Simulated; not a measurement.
# Phonons of KI, coloured by their Grüneisen parameters

KI, cubic, space group Fm3̄m (No. 225), with a = 7.085 Å. Phonons computed with PBE in Quantum ESPRESSO and phonopy by finite displacements in a 2 × 2 × 2 supercell (a plane-wave cutoff of 544 eV and 4 × 4 × 4 k-points for the unit cell).

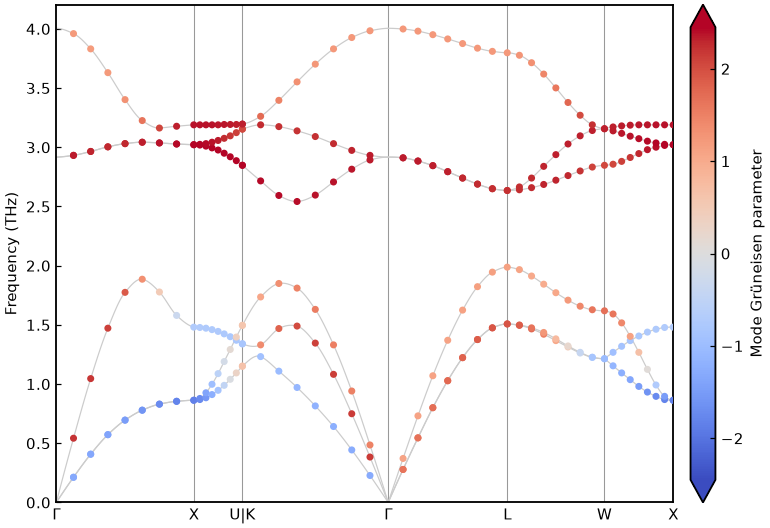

The Grüneisen parameter of a mode, −d ln ω / d ln V, tells how its frequency responds to a change of volume; here it comes from phonons at 98.0 and 102.0 % of the volume. Apart from Γ itself it runs on this path from −1.84 (at X, 0.86 THz) to 2.45 (at X, 3.02 THz). 24 % of the points are negative: these modes stiffen as the crystal expands, and where they dominate, at low temperature, they can make it contract on heating.

Wall times in the study that this comes from, which may hold more runs than are used here (PBE, KI, cutoff 40 Ry), on shared hosts:

| program | run | atoms | k-mesh | supercell | hardware | runs | wall time |
| --- | --- | --- | --- | --- | --- | --- | --- |
| Quantum ESPRESSO's pw.x | SCF | 2 | 4×4×4 | – | 8 MPI ranks of Intel Xeon Platinum 8488C (Sapphire Rapids) | 1 | 4.4 s |
| Quantum ESPRESSO's pw.x | cell relaxation | 2 | 6×6×6 | – | 8 MPI ranks of Intel Xeon Platinum 8488C (Sapphire Rapids) | 1 | 29 s |
| Quantum ESPRESSO's pw.x | SCF | 2 | 6×6×6 | – | 8 MPI ranks of Intel Xeon Platinum 8488C (Sapphire Rapids) | 6 | 7.1 to 11 s each |
| Quantum ESPRESSO's ph.x | phonons by linear response | 2 | 6×6×6 | – | 8 MPI ranks of Intel Xeon Platinum 8488C (Sapphire Rapids) | 6 | 82 s to 1.7 min each |
| Quantum ESPRESSO's pw.x | SCF | 16 in the unit cell | 2×2×2 | 2×2×2 | 4 MPI ranks of Intel Xeon Platinum 8488C (Sapphire Rapids) | 7 | 4.2 to 5 min each |

Each time is that of one step. Some steps read the files of earlier runs, which need not all be listed here.

[This study's Quantum ESPRESSO runs used version 7.5.]
